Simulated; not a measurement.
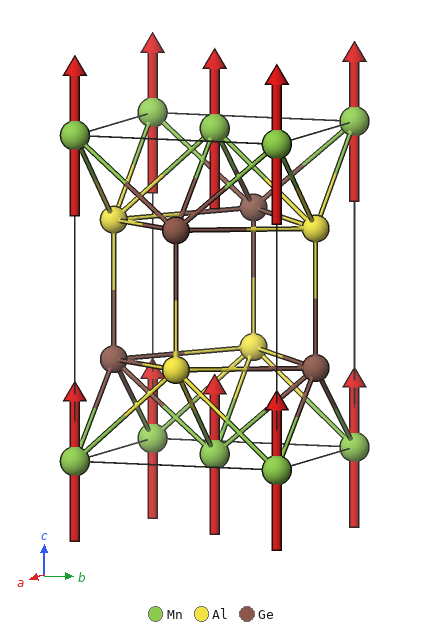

The crystal in a ball-and-stick representation, seen slightly off an axis. Lines trace the edges of the simulation cell. Arrows are the site magnetic moments above 0.25 μB; longer means larger, and red and blue are up and down (without spin-orbit coupling the axis itself is arbitrary).

This is the state reached for MnAlGe. Results below were computed with DFT PBE, scalar-relativistic, plane waves, PAW; the settings were wavefunction cutoff 420 eV, a 10×10×6 sampling of the Brillouin zone, Gaussian smearing of 0.1 eV, collinear spins.

> What do the arrows say about the order?

Ferromagnetic (within this cell). Site moments: 2 Mn +2.0 μB. The net spin moment of the whole cell is 3.9 μB.

Its origin is a structure as deposited in the Crystallography Open Database. The atoms were relaxed in a fixed cell with DFT PBE, scalar-relativistic, plane waves, PAW.

The PBE relaxation behind this (6 atoms in its input) took 1.7 min of wall time on one thread (processor not recorded). The command was `dft run input.yaml --threads 1 --pin off --max-ram 2560MiB --backend cpu --events-out ev --progress --plain --runs-dir out`. The program was a development build.
